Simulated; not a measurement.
**Run report: Al24Pt, geometry relaxation (part 1 of 3)**

- system: Al24Pt (slab, 25 atoms in the cell)
- method: DFT PBE+D3(BJ), scalar-relativistic, plane waves, PAW, no spin polarisation

The structure derives from an entry of the Crystallography Open Database. The input holds or restrains some coordinates. Forces given for the steps count only the free coordinates. It belongs to a series of runs on one base structure; here: Pt put near a bridge Al-Al site. Figures and captions count atoms from 1; the log counts them from 0 in places.

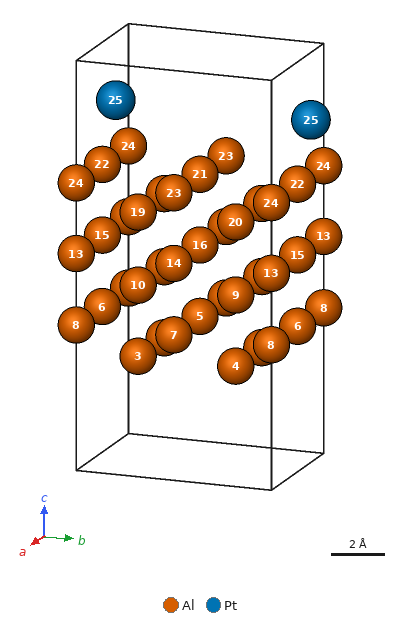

*The starting structure (spheres-only view of the cell of the calculation, with the vacuum cut short, seen slightly off an axis; atoms are numbered from 1 in the order of the input). An atom can appear more than once, as a periodic image.*

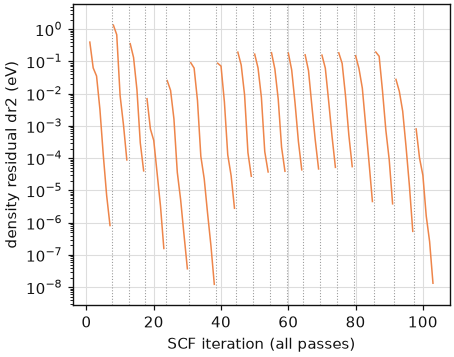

*Convergence of the self-consistent field: density residual dr2 against the SCF iteration. The dotted lines part the SCF passes of the relaxation: geometry steps, rejected trials and re-solves on a re-selected basis.*

The 18 passes take 5 to 8 iterations each, 103 in all.

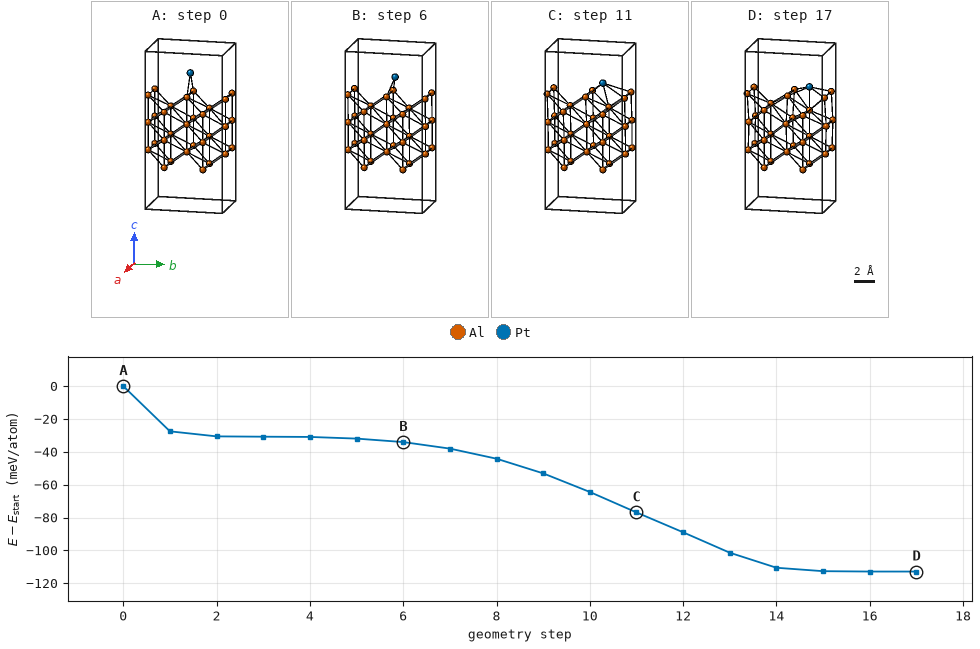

*Frames of the restrained relaxation (ball-and-stick view of the cell of the calculation, with the vacuum cut short (origin shifted), seen slightly off an axis) above the curves, on which the letters mark them (the first geometry is step 0 here and step 1 in the log).*

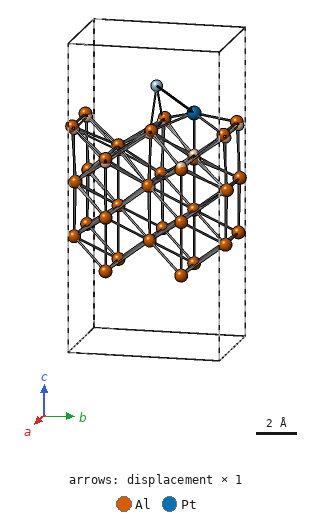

*Start (faint) and end (solid) with the displacements as black arrows, at true length (ball-and-stick view of the cell of the calculation, with the vacuum cut short (origin shifted), seen slightly off an axis).*

After 17 geometry steps the energy has fallen by 113 meV per atom. The largest force component goes from 3.2 to 0.0069 eV/Å. Pt25 moves most: 2.37 Å. By element the largest moves are Pt 2.37 Å, Al 0.28 Å. The cell stays as it was. Among the contacts that change: Al23–Pt25 4.752 → 2.493 Å, Al21–Pt25 4.716 → 2.493 Å, Al17–Pt25 4.034 → 2.408 Å, Al11–Al18 2.895 → 3.171 Å. New bonds form: Al17–Pt25 (4.03 → 2.41 Å), Al21–Pt25 (4.72 → 2.49 Å), Al23–Pt25 (4.75 → 2.49 Å). Among the angles that change: Al22–Pt25–Al24 65.2° → 71.5°. (Atoms are counted from 1 in the order of the input.)

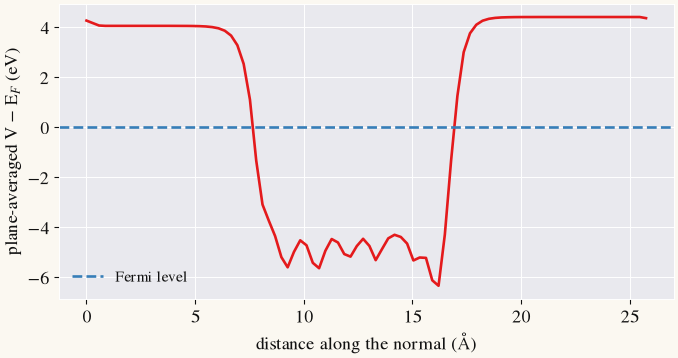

*Plane average of the electrostatic potential energy of an electron across the cell, from the Fermi level.*

The vacuum level lies 4.41 eV above the Fermi level on the upper side and 4.05 eV on the lower.

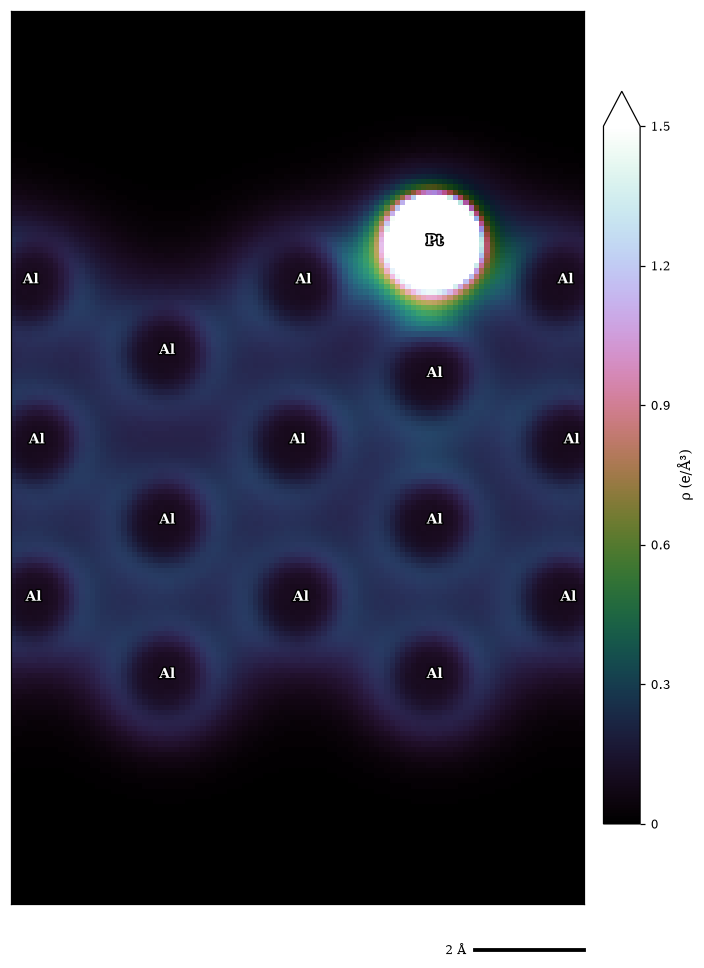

*Valence pseudo-density on the (11̄0) plane of the calculation cell, a cut from vacuum to vacuum.*

Al–Pt (2.41 Å): ρ is about 0.59 e/Å³ halfway. Al–Al (2.67 Å): ρ is about 0.25 e/Å³ halfway. Al–Pt (2.49 Å): ρ is about 0.48 e/Å³ halfway. Al–Al (2.79 Å): ρ is about 0.22 e/Å³ halfway. Al–Al (2.82 Å): ρ is about 0.21 e/Å³ halfway. The density dies away to nearly zero in the vacuum. In a PAW calculation such maps are meaningful between the atoms, not at the nuclei.

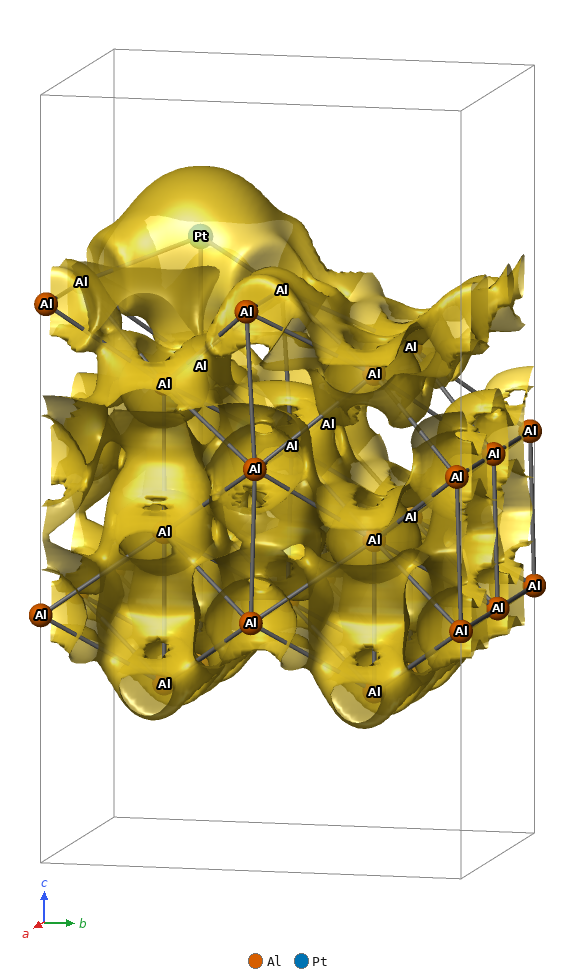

*Isosurface of the valence pseudo-density at 0.2 e/Å³ (yellow), seen slightly off an axis. Sticks mark near contacts.*

At this value the density is joined into sheets; it holds about 50 % of the electrons treated as valence (semicore included). On the grid the lowest density along these lines, outside the cores, is 0.38 e/Å³ (Al–Pt, 2.41 Å), 0.24 e/Å³ (Al–Al, 2.67 Å), 0.34 e/Å³ (Al–Pt, 2.49 Å) and 0.26 e/Å³ (Al–Al, 2.72 Å).

The input and output of the run follow.

Input file:
```yaml
crystal:
  lattice:
    - [5.6324246406, 0.0, 0.0]
    - [0.0, 7.9654513158, 0.0]
    - [0.0, 0.0, 26.0405308008]
  atoms:
    - { symbol: Al, position: [0.25, 0.25, 0.3264142373] }
    - { symbol: Al, position: [0.25, 0.75, 0.3264142373] }
    - { symbol: Al, position: [0.75, 0.25, 0.3264142373] }
    - { symbol: Al, position: [0.75, 0.75, 0.3264142373] }
    - { symbol: Al, position: [0.5, 0.5, 0.3804878724] }
    - { symbol: Al, position: [0.5, 0.0, 0.3804878724] }
    - { symbol: Al, position: [0.0, 0.5, 0.3804878724] }
    - { symbol: Al, position: [0.0, 0.0, 0.3804878724] }
    - { symbol: Al, position: [0.75, 0.75, 0.4345615075] }
    - { symbol: Al, position: [0.75, 0.25, 0.4345615075] }
    - { symbol: Al, position: [0.25, 0.75, 0.4345615075] }
    - { symbol: Al, position: [0.25, 0.25, 0.4345615075] }
    - { symbol: Al, position: [0.0, 0.0, 0.4891298101] }
    - { symbol: Al, position: [0.0, 0.5, 0.4891298101] }
    - { symbol: Al, position: [0.5, 0.0, 0.4891298101] }
    - { symbol: Al, position: [0.5, 0.5, 0.4891298101] }
    - { symbol: Al, position: [0.25, 0.25, 0.5457253398] }
    - { symbol: Al, position: [0.25, 0.75, 0.5457253398] }
    - { symbol: Al, position: [0.75, 0.25, 0.5457253398] }
    - { symbol: Al, position: [0.75, 0.75, 0.5457253398] }
    - { symbol: Al, position: [0.5, 0.5, 0.5967133376] }
    - { symbol: Al, position: [0.5, 0.0, 0.5967133376] }
    - { symbol: Al, position: [0.0, 0.5, 0.5967133376] }
    - { symbol: Al, position: [0.0, 0.0, 0.5967133376] }
    - { symbol: Pt, position: [0.2606526059, 1.0043939758, 0.6811970226] }
basis:
  ecutwfc: 420
kpoints:
  mp_grid: { grid: [5, 4, 1] }
hamiltonian:
  xc: pbe
  dispersion: d3bj
scf:
  occupations: { method: gaussian, width: 0.1 }
output:
  forces: true
  eigenvalues: true
  write_density: true
  write_potential: true
  elf: true
  volumetric_format: npy
relax:
  adjacent_minimum: "off"
  f_tol: 0.02
  max_steps: 70
  constraints: [{ sites: [0, 1, 2, 3, 4, 5, 6, 7, 8, 9, 10, 11] }]
efield:
  axis: 3
  dipole_correction: true
  ramp_width: 0.04
```

Launch command:
```bash
dft run input.yaml --threads 4 --pin off --max-ram 12288MiB --backend cpu --events-out ev --progress --plain --runs-dir out
```

What the program printed:
```
Engine: dft, x86_64-unknown-linux-gnu
Pseudopotentials: kind: paw
Pseudopotential: Al, paw, valence charge 3, recommended cutoff 420 eV (normal), Al.paw
Pseudopotential: Pt, paw, valence charge 18, recommended cutoff 420 eV (normal), Pt.paw
Functional definition: PBE
  parameter kappa = 0.804
  parameter beta = 0.06672455060314922
  exchange = pbe_x(kappa = kappa, mu = beta*pi^2/3)
  correlation = pbe_c(beta = beta)
Crystal: 25 atoms, lattice volume = 1168.303 Å³
Basis set: ecut = 420 eV, 22887 PW (Γ), exchange–correlation on 80×108×360 points (8 copies of the dense FFT grid, shifted against one another)
Bands: 70, of which v1, the nominal top of the filled ones, is band 45 counted from 1 (44 counted from 0)
Symmetry: 1 space group operations
Space group: P1 (ITA 1), of the structure as read, at distance tolerance 1.1e-4 Å
k-points: 11 of 20 (time reversal used)
Non-local potential: Al, projectors of the file, l = 0: 2, l = 1: 2, l = 2: 1
Non-local potential: Pt, projectors of the file, l = 0: 3, l = 1: 2, l = 2: 2, l = 3: 1
PAW form: soft (Blöchl's): semilocal exchange-correlation on the pseudo side does not see the compensation charge
PAW one-centre angular grid: Al, 110 points (default); XC on 64 Gauss nodes
PAW one-centre angular grid: Pt, 590 points (default); XC on 64 Gauss nodes
Initial density: superposition of atomic densities (neutral atoms: chi_scale 0, normalization atom), corrected by the library's trained network
Initial wavefunctions: pseudopotential atomic-orbital guess
Functional: x = pbe(κ = 0.804, μ = 0.2195149727645171), c = pbe(β = 0.06672455060314922)
SCF iter   1: F=—  HF=-25422.689985 eV  |F-HF|=—  |Δ(HF+E_count)|=         —  Δρ=2.03e-3  dr2=3.98e-1  ethr=1.77e-3  p=-0.128 e·Å  D=-1.99e-2 V/Å  ΔV_dip=0.52 eV  dr2_dipole=3.63e-2  V_vac-E_F(+/−)=4.46/3.94 eV  ⟨swp⟩=12.2  Hψ=4835  notcnv=0  defer=11
efield: sawtooth ramp at fractional position 0.9838 (placed from the atoms, in the widest stretch of the axis that holds none; the zero of the levels goes with the place), width 0.0400; the density the first Hamiltonian is built on has a dipole p = -0.128 e·Å; the dipole correction subtracts the counter field D = -1.99e-2 V/Å, which shifts the + side's vacuum level by +0.52 eV against the − side's; the planar-averaged density in the ramp window peaks in size at 1.0e-5 e/Å³
preconditioner: auto → LDOS  [metal: Δε(μ)=0.014 eV  Ē_g=5.912 eV  σ=0.100 eV  W_gap=0.08  n_scr=112 (ndim 8)  ℏωp=9.8 eV  f_vac=0.528  D(μ)=14.45/eV (n_scr^D=72)  β→1.0]
SCF iter   2: F=—  HF=-25422.667558 eV  |F-HF|=—  |Δ(HF+E_count)|=   2.24e-2  Δρ=1.13e-3  dr2=6.31e-2  ethr=4.42e-4  p=-0.173 e·Å  D=-2.69e-2 V/Å  ΔV_dip=0.70 eV  dr2_dipole=2.01e-2  V_vac-E_F(+/−)=4.73/4.03 eV  ⟨swp⟩=2.1  Hψ=1016  notcnv=0  defer=50
SCF iter   3: F=—  HF=-25422.666936 eV  |F-HF|=—  |Δ(HF+E_count)|=   6.21e-4  Δρ=8.59e-4  dr2=3.54e-2  ethr=7.02e-5  p=-0.147 e·Å  D=-2.27e-2 V/Å  ΔV_dip=0.59 eV  dr2_dipole=1.24e-3  V_vac-E_F(+/−)=4.63/4.04 eV  ⟨swp⟩=2.0  Hψ=1131  notcnv=0  defer=50
SCF iter   4: F=—  HF=-25422.661584 eV  |F-HF|=—  |Δ(HF+E_count)|=   5.35e-3  Δρ=2.54e-4  dr2=3.27e-3  ethr=3.93e-5  p=-0.158 e·Å  D=-2.44e-2 V/Å  ΔV_dip=0.64 eV  dr2_dipole=1.13e-3  V_vac-E_F(+/−)=4.68/4.04 eV  ⟨swp⟩=2.0  Hψ=1088  notcnv=0  defer=50
SCF iter   5: F=—  HF=-25422.661743 eV  |F-HF|=—  |Δ(HF+E_count)|=   1.59e-4  Δρ=4.22e-5  dr2=1.26e-4  ethr=3.63e-6  p=-0.155 e·Å  D=-2.40e-2 V/Å  ΔV_dip=0.62 eV  dr2_dipole=4.83e-5  V_vac-E_F(+/−)=4.67/4.05 eV  ⟨swp⟩=2.0  Hψ=1058  notcnv=0  defer=33
iter 6 did not close the SCF: its close was put off until two iterations running show no level that it waits for move by more than its bar (scf_convergence_deferred on its scf_iter line)
SCF iter   6: F=-25422.661765 eV  HF=-25422.661764 eV  |F-HF|=1.34e-6  |Δ(HF+E_count)|=   2.06e-5  Δρ=1.85e-5  dr2=6.99e-6  ethr=1.11e-8  p=-0.154 e·Å  D=-2.39e-2 V/Å  ΔV_dip=0.62 eV  dr2_dipole=2.50e-7  V_vac-E_F(+/−)=4.67/4.05 eV  ⟨swp⟩=37.0  Hψ=9186  notcnv=0
SCF iter   7: F=-25422.661769 eV  HF=-25422.661768 eV  |F-HF|=7.21e-7  |Δ(HF+E_count)|=   4.38e-6  Δρ=5.79e-6  dr2=8.18e-7  ethr=7.77e-9  p=-0.154 e·Å  D=-2.39e-2 V/Å  ΔV_dip=0.62 eV  dr2_dipole=4.10e-8  V_vac-E_F(+/−)=4.67/4.05 eV  ⟨swp⟩=18.2  Hψ=6562  notcnv=0
SCF 1 converged in 7 iterations: F = -25422.661769 eV  dr2 = 8.18e-7
  greatest PAW one-centre occupation: 1.000 electrons in one spin orbital (limit 2), on the Pt atom at site 24 (counted from 0), in its partial waves of l = 0
relax step   1: F+E_penalty+E_count = -25422.66176902 eV  Δ(F+E_penalty+E_count) = +0.000e0 eV  max|allowed force component| = 3.220e0 eV/Å  Δτ_max = 0.0000 Å  (7 SCF iters, dr2 threshold 1.00e-5 eV, accepted)
Initial density: handed on by an earlier stage of this run
Initial wavefunctions: those handed on with the density
iter 1 solved again at ethr=1.53e-3 eV; its pass at ethr=3.10e-3 eV (dr2=1.38e0 eV) is discarded
```

Run time: a run of the PBE+D3(BJ) relaxation behind this (25 atoms in its input) took 3.4 min on 4 threads of AMD EPYC 9R45 (Zen 5), with a peak memory of 2.3 GiB. The host was shared with other jobs. The program was a development build.
